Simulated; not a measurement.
# SbP (model structure): second-harmonic generation and kin

How strongly does SbP (model structure) double the frequency of light? The cell was made here by substitution or stacking, whether or not such a phase is known.

Calculated with an electronic-structure code; DFT, PBE, plane-wave PAW, default files, scalar-relativistic, independent-particle optical response without local fields.

### 1. The structure

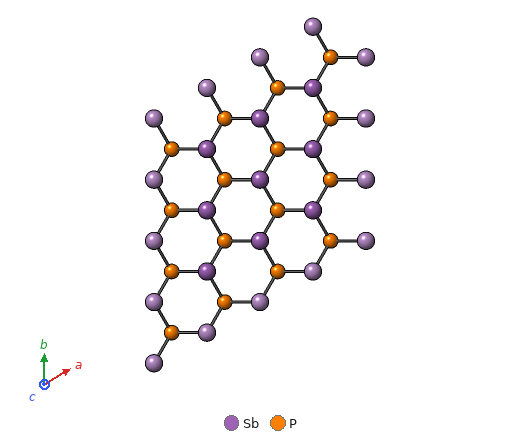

The starting structure, seen from above (antimony purple, phosphorus orange). 3×3×1 cells are drawn. Some periodic images of atoms are drawn too.

The cell holds 2 atoms: 1 Sb and 1 P. Its edges and angles: a = 3.895 Å, b = 3.895 Å, c = 26.468 Å, α = 90.0°, β = 90.0°, γ = 60.0°. All As replaced by P in a single layer of SbAs. Vacuum lies along c. The height across the vacuum is the one that the program set for its solve, not the one typed.

### 2. Relaxation

Spectra hang on bond lengths, so the cell is first brought to its minimum.

This step: DFT, PBE, plane-wave PAW, default files, scalar-relativistic, relaxation.

Contents of input.yaml:

```yaml
crystal:
  lattice:
    - [3.89524752, 0.0, 0.0]
    - [1.94762376, 3.37338332, 0.0]
    - [0.0, 0.0, 17.39222307]
  atoms:
    - { symbol: Sb, position: [0.66666667, 0.66666667, 0.53834886] }
    - { symbol: P, position: [0.0, 0.0, 0.46165114] }
  periodic: [true, true, false]
kpoints:
  mp_grid: { grid: [8, 8, 1] }
scf:
  occupations: { method: fermi_dirac, width: 0.05 }
hamiltonian:
  xc: pbe
  pseudopotentials: { kind: paw }
output:
  forces: true
  stress: true
relax:
  f_tol: 0.02
  max_steps: 50
  cell: {}
```

Started as:

```sh
$ dft run input.yaml --threads 4 --pin off --max-ram 8192MiB --backend cpu --events-out ev --progress --plain --runs-dir out
```

Numbers of over 12 decimals in the logs are rounded to 6 here.

The log of the run:

```text
[...]
P = ½ c Tr σ = -0.0315 N/m
--- Relaxed structure (5 steps of the walk, 4 accepted, 1 SCFs on fresh bases) ---
  F+E_penalty+E_count = -7239.89172088 eV   max|allowed force component| = 1.498e-2 eV/Å   (the final SCF, on the basis selected at the relaxed cell)
  cell:  # Å, volume = 320.0090 Å³
    - [3.736424, 0, 0]
    - [1.868212, 3.235838, 0]
    - [0, 0, 26.467888]
  atoms:
    - { symbol: Sb, position: [0.666667, 0.666667, 0.355631] }
    - { symbol: P, position: [1.4476965067672833e-18, 0, 0.301476] }
[key lines of the parts left out:]
SCF converged after 7 iterations
Free energy (F): -7239.891721 eV
Fermi energy:    -4.726610 eV
```

Wall time 3.9 s (4 threads of AMD EPYC 9R45, shared host); peak memory 0.57 GiB; 14 s of CPU time.

With the open boundary the program solves in a cell lengthened to 26.5 Å along the normal; volumes below are of that cell.

The steps of the relaxation:

```tsv
step	energy less that of the first step (eV)	largest force component (eV/Å)	volume (Å³)
1	0.0000	0.4996	347.79
2	0.0312	1.5063	323.87
3	-0.0580	0.1059	336.02
4	-0.0778	0.1082	327.31
5	-0.0842	0.0153	320.01
6*	-0.0835	0.0150	320.01
```

Relaxation steps marked * repeat the geometry before them on a plane-wave basis chosen anew for their cell, so energy and pressure can jump there. Relaxation step 2 was tried and not accepted.

Forces are held to the 6 operations that the run works with; a distortion that breaks them can't arise in this run.

```tsv
cell as run	before	after	change
a (Å)	3.895	3.736	-4.1 %
b (Å)	3.895	3.736	-4.1 %
```

The atoms that moved most (Å, along periodic axes as changes of fractional coordinates times the final cell, across vacuum about the mean position):

```tsv
atom	dx	dy	dz	length
Sb1	0.000	0.000	0.050	0.050
P2	0.000	0.000	-0.050	0.050
```

Final coordinates:

```cif
data_structure
_symmetry_space_group_name_H-M 'P 1'
_symmetry_Int_Tables_number 1
_cell_length_a 3.7364
_cell_length_b 3.7364
_cell_length_c 26.4679
_cell_angle_alpha 90.000
_cell_angle_beta 90.000
_cell_angle_gamma 60.000
_cell_volume 320.01
loop_
_atom_site_label
_atom_site_type_symbol
_atom_site_fract_x
_atom_site_fract_y
_atom_site_fract_z
_atom_site_occupancy
Sb1 Sb 0.66667 0.66667 0.35563 1
P2 P 0.00000 0.00000 0.30148 1
```

The relaxation ends with a largest force component of 0.015 eV/Å.

### 3. Ground state and bands

The self-consistent density comes first; it also tells whether there is a gap, which decides the occupations and the need for a Drude term.

This step: DFT, PBE, plane-wave PAW, default files, scalar-relativistic, ground state.

Contents of input.yaml:

```yaml
crystal:
  lattice:
    - [3.736423829, 0.0, 0.0]
    - [1.8682119145, 3.2358379552, 0.0]
    - [0.0, 0.0, 26.4678877104]
  atoms:
    - { symbol: Sb, position: [0.6666666667, 0.6666666667, 0.3556309738] }
    - { symbol: P, position: [0.0, 0.0, 0.3014756023] }
  periodic: [true, true, false]
kpoints:
  mp_grid: { grid: [8, 8, 1] }
  band_path:
    path:
      - [0.0, 0.0, 0.0]
      - [0.0, -0.5, 0.0]
      - [0.33333333, -0.33333333, 0.0]
      - [0.0, 0.0, 0.0]
    npoints: 20
scf:
  occupations: { method: fermi_dirac, width: 0.05 }
  n_extra_bands: 6
hamiltonian:
  xc: pbe
  pseudopotentials: { kind: paw }
output:
  forces: true
  stress: true
  populations: true
  write_bands: true
```

The log of the run:

```text
[...]
Crystal: 2 atoms, lattice volume = 320.009 Å³
Basis set: ecut = 420 eV, 6281 PW (Γ), exchange–correlation on 50×50×360 points (8 copies of the dense FFT grid, shifted against one another)
Bands: 16, of which v1, the nominal top of the filled ones, is band 10 counted from 1 (9 counted from 0)
[...]
k-points: 10 of 64 (time reversal used)
[...]
SCF 1 converged in 7 iterations: F = -7239.891721 eV  dr2 = 3.48e-8
[...]
SCF converged after 7 iterations
Free energy (F): -7239.891721 eV
[...]
Fermi energy:    -4.726574 eV
[...]
```

Elapsed: 1.9 s, on 4 threads; peak memory 0.62 GiB.

This step gave:

```
free energy                  : -7239.8917 eV
Fermi energy                 : -4.727 eV
gap by band count            : 1.781 eV
electrons                    : 20
symmetry operations          : 6
gap on the path              : 1.745 eV
least direct gap on the path : 2.044 eV
```

There is a gap, 1.75 eV on the path. The cell is left with forces up to 0.02 eV/Å after its relaxation.

### 4. Spectrum

The spectrum is a sum over vertical transitions between filled and empty bands at the fixed density, so many empty bands are needed.

This step: DFT, PBE, plane-wave PAW, default files, scalar-relativistic, independent-particle optical response without local fields.

input.yaml, the sections that differ from step 3:

```yaml
kpoints:
  mp_grid: { grid: [8, 8, 1] }
scf:
  occupations: { method: fixed }
output:
  optics:
    e_range: [0, 10]
    de: 0.05
    sigma: 0.1
    nscf_kmesh: { grid: [15, 15, 1] }
    bands: { spectra_wanted_up_to: 10 }
# crystal, hamiltonian: as in step 3
```

The log of the run:

```text
[...]
Crystal: 2 atoms, lattice volume = 320.009 Å³
Basis set: ecut = 420 eV, 6281 PW (Γ)
Bands: 14, of which v1, the nominal top of the filled ones, is band 10 counted from 1 (9 counted from 0)
Symmetry: 6 space group operations
[...]
k-points: 10 of 64 (time reversal used)
[...]
SCF iter   1: F=—  HF=-7239.892734 eV  |F-HF|=—  |Δ(HF+E_count)|=         —  Δρ=1.36e-3  dr2=3.07e-2  ethr=1.77e-3  ⟨swp⟩=8.1  Hψ=933  notcnv=0  defer=18
[...]
SCF iter  11: F=-7239.891708 eV  HF=-7239.891708 eV  |F-HF|=2.09e-11  |Δ(HF+E_count)|=  6.91e-11  Δρ=1.58e-8  dr2=4.38e-12  ethr=1.00e-12  ⟨swp⟩=15.6  Hψ=996  notcnv=0
SCF 1 converged in 11 iterations: F = -7239.891708 eV  dr2 = 4.38e-12
[...]
NSCF: frozen V_eff on 27 k-points
[...]
output.optics: what the bands over the 36 summed would add to eps1, eps2 and the energy-loss function is held between a lower and an upper bound (8 Lanczos steps). eps1, eps2 and their loss function (loss_summed_bands) are given on every row as the summed bands alone make them. Along an axis, on a row where the two bounds hold the loss function to about 1 % of the greater of itself and 0.5 % of |1/eps|, its cell (loss_completed) is given, with the completed eps1 and eps2 that it is formed of (a cell that is left empty reads nan in the table and null in the record). The two bounds hold it so along every axis on all 201 rows up to 10.000 eV. [rest of the remark cut]
SCF converged after 11 iterations
Free energy (F): -7239.891708 eV
[...]
Internal energy: -7239.891708 eV  (E = F + TS)
E sigma→0 (E₀):  -7239.891708 eV
Fermi energy:    -5.596655 eV
[...]
--- Band table (eV; the first three rows and the last of 10) ---
  k-point 0: bands = [... 6 lower, -11.7086, -5.9067, -5.5967, -5.5967, -3.2785, -1.9189, -1.9189, -0.8579]
  k-point 1: bands = [... 6 lower, -11.6622, -6.9155, -5.9522, -5.8207, -2.8551, -1.8180 (-1.8180°), -1.5613, -0.5893]
  k-point 2: bands = [... 6 lower, -11.7883, -8.4529, -6.5954, -5.7597, -3.6583, -1.3569 (-1.3568°), -1.1220, -0.0249]
  k-point 9: bands = [... 6 lower, -13.7308, -9.3889, -7.5628, -6.8625, -3.4435, -1.5782, -0.8584, 1.5497]
  ° read free of the cell's end (the report's vacuum.weakly_bound_levels)
```

Run time: 8.5 s. Hardware: 4 threads; peak memory 1.1 GiB; 33 s of CPU time.

In the SCF lines HF is the Harris–Foulkes energy and dr2 the Hartree energy of the density residual, in eV; the loop may stop once dr2 is under the threshold and the program's other checks hold. Hψ counts applications of the Hamiltonian.

This step gave:

- static polarisability along x: 4.906 Å
- onset (0.5 % absorbance, or the direct gap if higher): 2.056 eV
- strongest absorbance peak: 3.250 eV
- peak absorbance: 24.42 %
- least direct gap on the mesh: 2.056 eV
- bands summed: 36
- spectra valid up to: 14.10 eV
- program's estimate of the k-sum error in Im epsilon: 0.06 %
- electrons in the f-sum: 10.36

The absorbance of the free sheet, E ∥ x or y has structure finer than the step of the table below, so its rows give means over 0.5 eV, whole bins alone (the curve runs from 0 to 10 eV). Peaks (eV: height): 3.25: 24.4, 4.30: 16.8, 5.25: 13.6.

The absorbance of the free sheet, E ∥ x or y by photon energy; means over each step:

```tsv
photon energy (eV)	absorbance of the free sheet, E ∥ x or y (%)
1.5	0
2.0	1.71
2.5	6.45
3.0	18.4
3.5	19.8
4.0	14.7
4.5	13.4
5.0	11.8
5.5	9.80
6.0	5.08
6.5	4.00
7.0	4.78
7.5	4.68
8.0	3.41
8.5	2.91
9.0	3.15
9.5	3.89
```

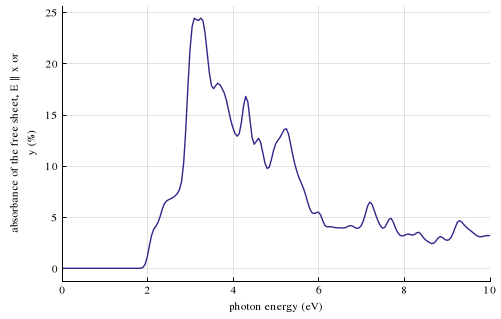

Absorbance of the free sheet, E ∥ x or y against photon energy.

### 5. Second-order susceptibility

Perturbation theory gives the static χ(2) as a third derivative of the energy, with local fields and without empty bands; it vanishes with a centre of inversion.

This step: DFT, PBE, plane-wave PAW, default files, scalar-relativistic, static second-order response by perturbation theory.

input.yaml, the sections that differ from step 4:

```yaml
dielectric:
  raman: true
# crystal, kpoints, scf, hamiltonian: as in step 4
# output: removed
```

The log of the run:

```text
[...]
Crystal: 2 atoms, lattice volume = 320.009 Å³
Basis set: ecut = 420 eV, 6281 PW (Γ), exchange–correlation on 50×50×360 points (8 copies of the dense FFT grid, shifted against one another)
Bands: 14, of which v1, the nominal top of the filled ones, is band 10 counted from 1 (9 counted from 0)
[...]
k-points: 21 of 64 (irreducible under 2 space group operations, time reversal used)
[...]
SCF 1 converged in 10 iterations: F = -7239.891721 eV  dr2 = 8.78e-12
[...]
DFPT response loops at Γ: preconditioner auto → none (the input reference at scf.mixing.eps_inf says where Resta's filter doesn't serve); β = 0.50; Broyden in place of MSR1
[...]
Bands: 11, of which v1, the nominal top of the filled ones, is band 10 counted from 1 (9 counted from 0)
k-points: 105
[...]
SCF 1 converged in 6 iterations: F = -7239.893545 eV  dr2 = 7.08e-11
[...]
SCF converged after 10 iterations
Free energy (F): -7239.891721 eV
[...]
Fermi energy:    -5.596702 eV
[...]
ε∞ (high-frequency dielectric tensor):
[...]
α∞ (the layer's polarisability for a field applied outside it; Å, Gaussian; ε∞ is over the cell's 26.468 Å):
[...]
solved inside a basis spanned on kpoints, on 14×14×2 k-points transformed towards the longest dipole: ε∞ is read to err by 1.1e-2, Z* by 1.6e-2 e (field_mesh: kpoints solves on kpoints); Z* is corrected for what the basis lacks
[...]
```

It took 89 s on 4 threads; peak memory 2 GiB.

This step gave:

| Property | Result |
| --- | --- |
| largest chi(2) component at low energy | 70.60 nm pm/V |

Static second-order susceptibility; symmetry ties some of these components together, cell value times cell height. Chi2, by row:

```tsv
component	χ(2) (nm·pm/V)
xxy	70.6
xxz	-3.62
yyy	-70.6
yyz	-3.62
zzz	-0.44
```

### 6. What came out

```json
{"gap on the path": "1.75 eV", "least direct gap on the path": "2.04 eV", "static polarisability along x": "4.91 Å", "onset (0.5 % absorbance, or the direct gap if higher)": "2.06 eV", "strongest absorbance peak": "3.25 eV", "peak absorbance": "24.4 %", "largest chi(2) component at low energy (second-order susceptibility)": "70.6 nm pm/V"}
```

The largest component at low energy is 70.6 nm pm/V. In the base spectrum excitons and phonon-assisted transitions are missing, and so are local fields; PBE gaps are as a rule too small, which pulls the onset down and the polarisability up. In the base run ε includes the program's bounded estimate of what the bands above those summed add. Spin-orbit coupling is left out although heavy atoms are present. In the base run the cell is 26.5 Å high, and the in-plane polarisability is (ε − 1) times that height over 4π; a run in another cell uses its own height.

[Logs are printed without paths, hosts, clocks, repeated set-up lines and the standing remarks that a program may print on its own settings, such as how far it seeks lower states.]

[Hosts, paths, dates, database ids (printed as entryN), source tags and the programs' standing remarks are cut or masked in the printed files.]
